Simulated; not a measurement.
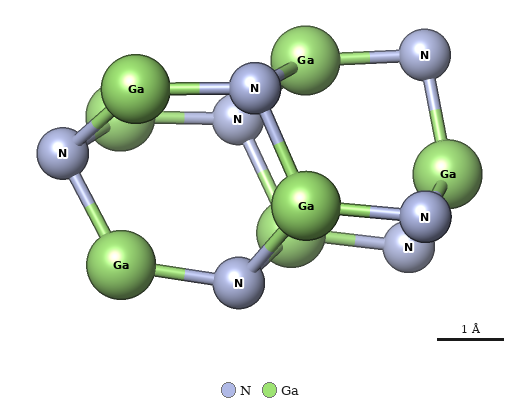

Fig. 1: The structure as given in the input (ball-and-stick view, seen at a tilt). Sticks mark near contacts. Bond lengths as drawn: Ga–N 1.82 to 1.96 Å.

## Geometry relaxation of Ga7N7 (charge +1) (part 1 of 2)

The run: geometry relaxation of Ga7N7 (Ga7N7 zinc blende off sphere), charge +1, multiplicity 2. Method and program: UKS r2SCAN-D4/def2-SVP.

The geometry: r2SCAN-D4/def2-SVP start.

### Input file
```yaml
crystal:
  periodic: [false, false, false]
  atoms:
    - {symbol: N, position_ang: [0.570040, -2.817768, 0.582329]}
    - {symbol: N, position_ang: [-1.831367, 1.846358, -1.838109]}
    - {symbol: N, position_ang: [0.519863, -0.526853, -1.743979]}
    - {symbol: N, position_ang: [-1.746734, -0.517132, 0.524955]}
    - {symbol: N, position_ang: [0.578902, -0.583696, 2.815744]}
    - {symbol: N, position_ang: [0.531601, 1.741446, 0.523339]}
    - {symbol: N, position_ang: [2.814443, -0.593751, 0.579009]}
    - {symbol: Ga, position_ang: [-2.643668, 0.608812, -0.594831]}
    - {symbol: Ga, position_ang: [-0.403302, -1.612471, -0.395027]}
    - {symbol: Ga, position_ang: [1.569034, -1.579868, 1.574308]}
    - {symbol: Ga, position_ang: [-0.594461, 0.599572, -2.647428]}
    - {symbol: Ga, position_ang: [-0.585394, 2.649313, -0.596821]}
    - {symbol: Ga, position_ang: [1.615122, 0.388203, -0.397141]}
    - {symbol: Ga, position_ang: [-0.394081, 0.397825, 1.613681]}
basis:
  gaussian: {orbitals: def2-SVP}
total_charge: 1
magnetization: {spin_polarized: true, initial_magnetization: 1}
hamiltonian: {xc: r2scan, dispersion: d4}
scf: {lower_state_search: "off"}
output: {orbitals: {seedname: orbitals}}
relax: {f_tol: 0.03, max_steps: 70}
```

Launched with:
```bash
dft run in.yaml --threads 2 --pin off --events-out ev --progress --plain --max-ram 32768MiB --backend cuda --devices 0, --max-vram 18GiB
```

### Output
```
Functional definition: r2SCAN
  name "r2SCAN"
  cite "Furness, Kaplan, Ning, Perdew & Sun, J. Phys. Chem. Lett. 11, 8208 (2020) doi:10.1021/acs.jpclett.0c02405"
  cite "Furness, Kaplan, Ning, Perdew & Sun, J. Phys. Chem. Lett. 11, 9248 (2020) doi:10.1021/acs.jpclett.0c03077"
  parent r2scan
  parameter k0 = 0.174
  parameter k1 = 0.065
  parameter a1 = 4.9479
  exchange = r2scan_x(k0 = k0, k1 = k1, a1 = a1)
  correlation = r2scan_c
these checks for a lower state are left out or cut short: stability, starts, cluster_reference, orbital_swaps, neighbouring_geometries, increment
3689 factors; their error is unknown
mean field evaluation 1: about -376917.9417 eV, gradient 1.3e2 eV
mean field evaluation 2: about -375633.4877 eV, gradient 3.9e2 eV
mean field evaluation 4: about -376382.7823 eV, gradient 2.5e2 eV
mean field evaluation 8: about -377002.9311 eV, gradient 2.1e0 eV
mean field evaluation 16: about -377004.1402 eV, gradient 6.4e-3 eV
mean field -377004.14016704 eV, -13854.6466085542 hartree, gradient 1.7e-6 eV, S^2 2.469121; 0 other end points of the search recorded, 0 dependent functions left out
the calculation of the forces begins
reference -377004.14019174 eV, -13854.6466094619 hartree; 133, 132 occupied and 189, 190 virtual orbitals, 3689 factors
relax step   1: F+E_penalty+E_count = -377004.46251100 eV  Δ(F+E_penalty+E_count) = +0.000e0 eV  max|allowed force component| = 8.257e-1 eV/Å  Δτ_max = 0.0000 Å  (108 SCF iters, accepted)
these checks for a lower state are left out or cut short: stability, starts, cluster_reference, orbital_swaps, neighbouring_geometries, increment
3689 factors; their error is unknown
mean field evaluation 32: about -377004.3079 eV, gradient 2.3e-5 eV
mean field -377004.30790179 eV, -13854.6527726926 hartree, gradient 2.3e-6 eV, S^2 2.612715; 0 other end points of the search recorded, 0 dependent functions left out
the calculation of the forces begins
reference -377004.30792648 eV, -13854.6527736000 hartree; 133, 132 occupied and 189, 190 virtual orbitals, 3689 factors
relax step   2: F+E_penalty+E_count = -377004.63050209 eV  Δ(F+E_penalty+E_count) = -1.680e-1 eV  max|allowed force component| = 7.192e-1 eV/Å  Δτ_max = 0.0732 Å  (49 SCF iters, accepted)
these checks for a lower state are left out or cut short: stability, starts, cluster_reference, orbital_swaps, neighbouring_geometries, increment
3689 factors; their error is unknown
mean field -377004.34078031 eV, -13854.6539809561 hartree, gradient 7.4e-6 eV, S^2 2.771739; 0 other end points of the search recorded, 0 dependent functions left out
the calculation of the forces begins
reference -377004.34080504 eV, -13854.6539818648 hartree; 133, 132 occupied and 189, 190 virtual orbitals, 3689 factors
relax step   3: F+E_penalty+E_count = -377004.66291716 eV  Δ(F+E_penalty+E_count) = -3.242e-2 eV  max|allowed force component| = 1.342e0 eV/Å  Δτ_max = 0.1950 Å  (44 SCF iters, accepted)
these checks for a lower state are left out or cut short: stability, starts, cluster_reference, orbital_swaps, neighbouring_geometries, increment
3689 factors; their error is unknown
mean field -377004.52300975 eV, -13854.6606777644 hartree, gradient 8.7e-6 eV, S^2 2.738717; 0 other end points of the search recorded, 0 dependent functions left out
the calculation of the forces begins
reference -377004.52303442 eV, -13854.6606786711 hartree; 133, 132 occupied and 189, 190 virtual orbitals, 3689 factors
relax step   4: F+E_penalty+E_count = -377004.84537771 eV  Δ(F+E_penalty+E_count) = -1.825e-1 eV  max|allowed force component| = 3.135e-1 eV/Å  Δτ_max = 0.0928 Å  (37 SCF iters, accepted)
these checks for a lower state are left out or cut short: stability, starts, cluster_reference, orbital_swaps, neighbouring_geometries, increment
3689 factors; their error is unknown
mean field -377004.55096277 eV, -13854.6617050191 hartree, gradient 4.5e-6 eV, S^2 2.756891; 0 other end points of the search recorded, 0 dependent functions left out
the calculation of the forces begins
reference -377004.55098755 eV, -13854.6617059297 hartree; 133, 132 occupied and 189, 190 virtual orbitals, 3689 factors
relax step   5: F+E_penalty+E_count = -377004.87253940 eV  Δ(F+E_penalty+E_count) = -2.716e-2 eV  max|allowed force component| = 3.054e-1 eV/Å  Δτ_max = 0.1099 Å  (37 SCF iters, accepted)
these checks for a lower state are left out or cut short: stability, starts, cluster_reference, orbital_swaps, neighbouring_geometries, increment
3689 factors; their error is unknown
mean field evaluation 64: about -377004.5755 eV, gradient 1.7e-3 eV
mean field -377004.57548777 eV, -13854.6626062963 hartree, gradient 2.1e-6 eV, S^2 2.760179; 0 other end points of the search recorded, 0 dependent functions left out
the calculation of the forces begins
reference -377004.57551255 eV, -13854.6626072068 hartree; 133, 132 occupied and 189, 190 virtual orbitals, 3689 factors
relax step   6: F+E_penalty+E_count = -377004.89782311 eV  Δ(F+E_penalty+E_count) = -2.528e-2 eV  max|allowed force component| = 1.003e-1 eV/Å  Δτ_max = 0.0586 Å  (34 SCF iters, accepted)
these checks for a lower state are left out or cut short: stability, starts, cluster_reference, orbital_swaps, neighbouring_geometries, increment
3689 factors; their error is unknown
mean field -377004.58067351 eV, -13854.6627968685 hartree, gradient 6.7e-6 eV, S^2 2.758694; 0 other end points of the search recorded, 0 dependent functions left out
the calculation of the forces begins
reference -377004.58069833 eV, -13854.6627977806 hartree; 133, 132 occupied and 189, 190 virtual orbitals, 3689 factors
relax step   7: F+E_penalty+E_count = -377004.90269557 eV  Δ(F+E_penalty+E_count) = -4.872e-3 eV  max|allowed force component| = 5.276e-2 eV/Å  Δτ_max = 0.0262 Å  (31 SCF iters, accepted)
these checks for a lower state are left out or cut short: stability, starts, cluster_reference, orbital_swaps, neighbouring_geometries, increment
3689 factors; their error is unknown
mean field -377004.58323097 eV, -13854.6628908535 hartree, gradient 8.5e-6 eV, S^2 2.759091; 0 other end points of the search recorded, 0 dependent functions left out
the calculation of the forces begins
reference -377004.58325583 eV, -13854.6628917671 hartree; 133, 132 occupied and 189, 190 virtual orbitals, 3689 factors
relax step   8: F+E_penalty+E_count = -377004.90504668 eV  Δ(F+E_penalty+E_count) = -2.351e-3 eV  max|allowed force component| = 3.122e-2 eV/Å  Δτ_max = 0.0367 Å  (29 SCF iters, accepted)
these checks for a lower state are left out or cut short: stability, starts, cluster_reference, orbital_swaps, neighbouring_geometries, increment
3689 factors; their error is unknown
mean field -377004.58391719 eV, -13854.6629160717 hartree, gradient 2.2e-6 eV, S^2 2.760288; 0 other end points of the search recorded, 0 dependent functions left out
the calculation of the forces begins
reference -377004.58394207 eV, -13854.6629169858 hartree; 133, 132 occupied and 189, 190 virtual orbitals, 3689 factors
relax step   9: F+E_penalty+E_count = -377004.90572014 eV  Δ(F+E_penalty+E_count) = -6.735e-4 eV  max|allowed force component| = 2.246e-2 eV/Å  Δτ_max = 0.0200 Å  (30 SCF iters, accepted)
```

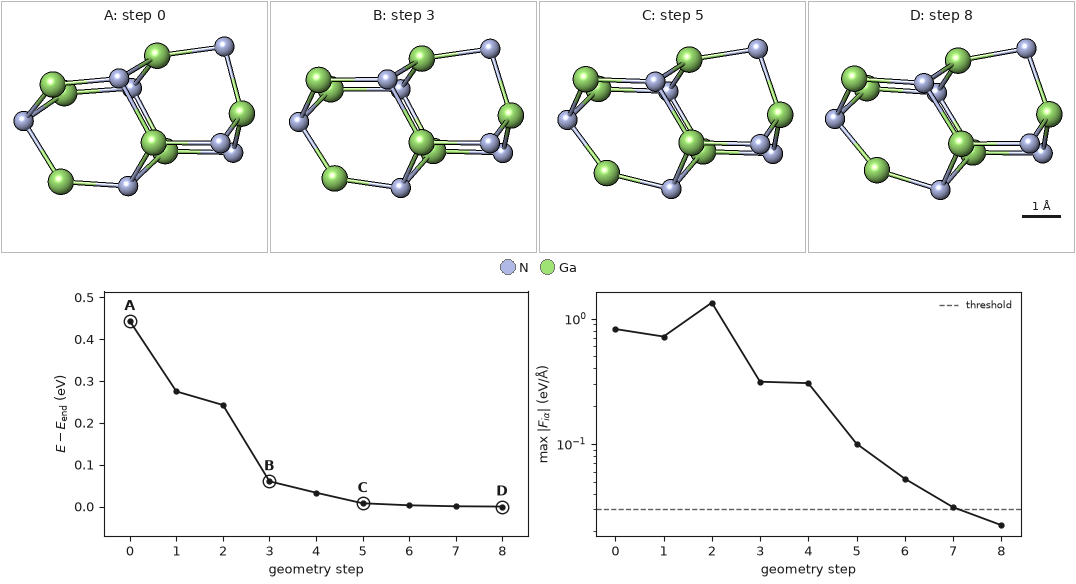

Fig. 2: Frames of the relaxation (ball-and-stick view, seen at a tilt) above the curves, on which the letters mark them (the first geometry is step 0 here and step 1 in the log).

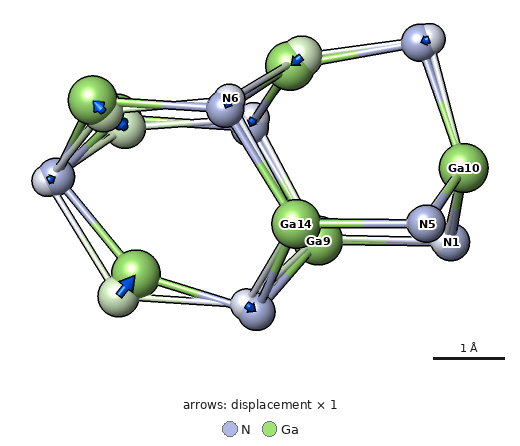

Fig. 3: Start (faint) and end (solid) with the displacements as blue arrows, at true length (ball-and-stick view, seen at a tilt). The two geometries are laid on each other by the best rigid fit. Over 8 geometry steps the energy falls by 0.443 eV. The largest force component goes from 0.83 to 0.022 eV/Å. Ga8 moves most after the best rigid fit: 0.40 Å. Largest moves by element: Ga 0.40 Å, N 0.18 Å. Among the contacts that change: N2–Ga8 1.933 → 1.800 Å, N3–Ga11 1.824 → 1.895 Å, N1–Ga9 1.832 → 1.880 Å, N3–Ga9 1.962 → 1.916 Å. Among the angles that change: N2–Ga8–N4 125.7° → 146.9°, N2–Ga12–N6 125.6° → 109.2°, Ga8–N4–Ga9 113.2° → 100.1°. (Atoms are counted from 1 in the order of the input.)

```
Total energy: -377004.90574501 eV, -13854.6747430259 hartree
Atom 0 at     0.590035    -2.889466     0.597660 Å, force    -0.000417    -0.003549     0.000807 eV/Å
Atom 1 at    -1.716392     1.799133    -1.791876 Å, force     0.005389    -0.001811     0.006044 eV/Å
Atom 2 at     0.382541    -0.557880    -1.740752 Å, force    -0.011019     0.001348     0.003965 eV/Å
Atom 3 at    -1.754711    -0.640655     0.649601 Å, force     0.022463     0.000262    -0.000435 eV/Å
Atom 4 at     0.601522    -0.598806     2.886713 Å, force    -0.000123    -0.001570     0.003842 eV/Å
Atom 5 at     0.393804     1.738798     0.554419 Å, force    -0.012181    -0.002196    -0.000727 eV/Å
Atom 6 at     2.699594    -0.535553     0.522540 Å, force    -0.008042     0.001074    -0.001320 eV/Å
Atom 7 at    -2.249105     0.585260    -0.574450 Å, force     0.000301     0.003212    -0.003731 eV/Å
Atom 8 at    -0.424637    -1.656748    -0.394198 Å, force    -0.009953    -0.000988    -0.000336 eV/Å
Atom 9 at     1.557108    -1.596452     1.589525 Å, force     0.007525    -0.000526     0.001177 eV/Å
Atom 10 at    -0.545101     0.638635    -2.879761 Å, force     0.003029    -0.001406    -0.004162 eV/Å
Atom 11 at    -0.535112     2.882827    -0.636485 Å, force     0.002671     0.001181    -0.000651 eV/Å
Atom 12 at     1.414846     0.433777    -0.441288 Å, force     0.010673     0.004411    -0.005275 eV/Å
Atom 13 at    -0.414393     0.397119     1.658381 Å, force    -0.010314     0.000557     0.000802 eV/Å
Dipole moment:    -0.658410     0.487961    -0.484708 e Å
Checks for a lower state left out: stability, starts, cluster_reference, orbital_swaps, neighbouring_geometries, increment
```

Cost: the r2SCAN-D4/def2-SVP relaxation behind this (14 atoms in its input) took 57 s on one NVIDIA H100 GPU, with 2 threads of AMD EPYC 7R13. The host and GPU were shared, so the time is rough. The program was a development build.
